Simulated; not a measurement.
System: CrAuS₂, space group R3m (No. 160).

The given structure:
```xyz
4
Lattice="1.7411 1.0053 7.1543 -1.7411 1.0053 7.1543 0.0000 -2.0105 7.1543" Properties=species:S:1:pos:R:3 pbc="T T T"
Cr    0.0000    0.0000    7.1529
S     0.0000    0.0000   20.1816
S     0.0000    0.0000   15.5671
Au    0.0000    0.0000   17.8722
```

Input of one of the runs behind the figure:
```
crystal:
  lattice:
    - [1.7411498746, 1.0052533488, 7.1543297192]
    - [-1.7411498746, 1.0052533488, 7.1543297192]
    - [0.0, -2.0105066976, 7.1543297192]
  atoms:
    - { symbol: Cr, position: [0.3332666667, 0.3332666667, 0.3332666667] }
    - { symbol: S, position: [0.9403, 0.9403, 0.9403] }
    - { symbol: S, position: [0.7253, 0.7253, 0.7253] }
    - { symbol: Au, position: [0.8327, 0.8327, 0.8327] }
basis:
  ecutwfc: 420
  ecutrho_ratio: 4
kpoints:
  mp_grid: { grid: [12, 12, 12] }
hamiltonian:
  xc: pbe
scf:
  occupations: { method: gaussian, width: 0.05 }
output:
  forces: true
  stress: true
  eigenvalues: true
```

Run as:
```bash
dft run input.yaml --threads 4 --pin off --max-ram 9216MiB --backend cpu --events-out ev --progress --plain --runs-dir out
```

Method: plane-wave density functional theory, PAW datasets, Gaussian smearing 0.05 eV: magnetic starts at the geometry given; energies counted from the first row's state on a like mesh; signs (u up, d down) over the magnetic atoms in order. Level: PBE, collinear spin, no spin-orbit coupling.

- PAW set: soft_2
- wave cutoff: 420 eV
- k mesh of first row: 12×12×12

Key: 1 = ferromagnetic (signs u); 2 = no spin polarisation; 3 = small parallel starting moments (signs u).

Predict the energy relative to the first start of each magnetic start.

Among these starts the lowest are no. 1 and no. 3, which are equal within what the calculation resolves; no. 2 is 272 meV/atom higher. In rising order: no. 1 (0), no. 3 (0), no. 2 (272), in meV/atom. The largest moment, in μB, is 2.608 for no. 1, 0.000 for no. 2 and 2.608 for no. 3. The pressure, in GPa, is 2.26 for no. 1, −4.03 for no. 2 and 2.26 for no. 3. The gap on the k mesh, in eV, is 0.327 for no. 1, 0.000 for no. 2 and 0.327 for no. 3.

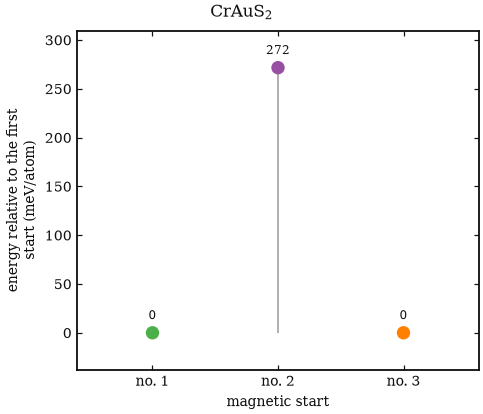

Timing: 3 of the runs behind this (PBE single point; inputs of 4 atoms) took 4 to 17 s of wall time each, on 4 threads of Intel Xeon 6975P-C (Granite Rapids). The hosts were shared, and the program was a development build.
